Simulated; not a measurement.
Input of the run:

```
crystal:
  lattice:
    - [2.8149341057, 0.0, 0.0]
    - [-1.4074670528, 2.4378044455, 0.0]
    - [0.0, 0.0, 20.8741620465]
  atoms:
    - { symbol: Pd, position: [0.6666666667, 0.3333333333, 0.3592958598] }
    - { symbol: O, position: [0.6666666667, 0.3333333333, 0.4543342602] }
    - { symbol: Co, position: [0.0, 0.0, 0.5] }
    - { symbol: O, position: [0.3333333333, 0.6666666667, 0.5456657398] }
    - { symbol: Pd, position: [0.3333333333, 0.6666666667, 0.6407041402] }
basis:
  ecutwfc: 420
kpoints:
  mp_grid: { grid: [12, 12, 1] }
hamiltonian:
  xc: pbesol
scf:
  occupations: { method: gaussian, width: 0.1 }
output:
  forces: true
  stress: true
  eigenvalues: true
  write_density: true
  write_potential: true
  elf: true
  volumetric_format: npy
efield:
  axis: 3
  dipole_correction: true
  ramp_width: 0.04
```

Run as:
```bash
dft run input.yaml --threads 1 --pin off --max-ram 2560MiB --backend cpu --events-out ev --progress --plain --runs-dir out
```

What does the potential across the slab give for the work function?

The work function is 4.70 eV, the same on both faces. The two vacuum levels agree, so the slab has no net dipole along its normal. The outermost atoms are 5.9 Å apart, which leaves 15.0 Å of vacuum in a cell 20.9 Å high.

The run has no spin polarisation, so a magnetic state may lie lower. The atoms aren't at rest in this cell (largest force 0.5 eV/Å), so the relaxed material can differ.

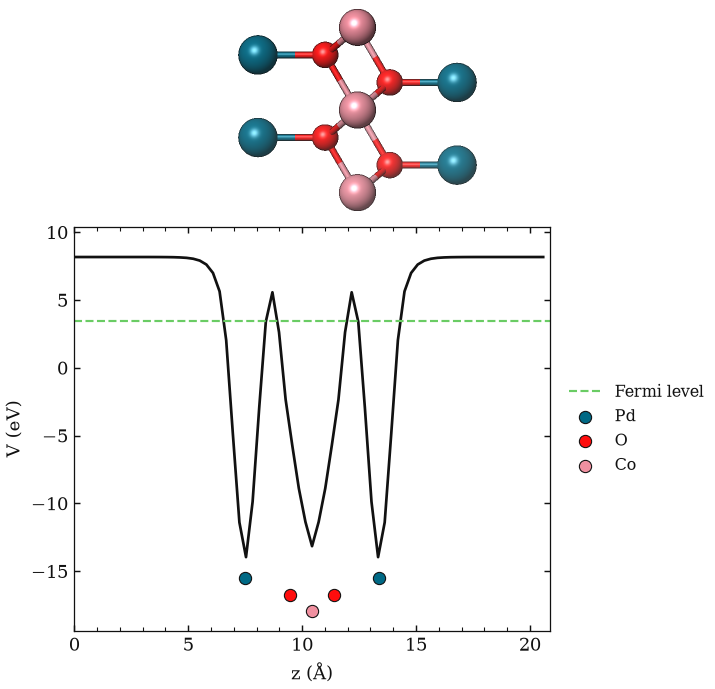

Plane-averaged electrostatic potential energy of an electron across the slab; circles at the bottom mark the heights of the atoms. The structure is drawn too.

Time and hardware: the PBEsol single point behind this (5 atoms in its input) took 4.8 s of wall time on one thread of AMD EPYC 9R45 (Zen 5), with a peak memory of 0.47 GiB. The host was shared, so the time is rough. The program was a development build.
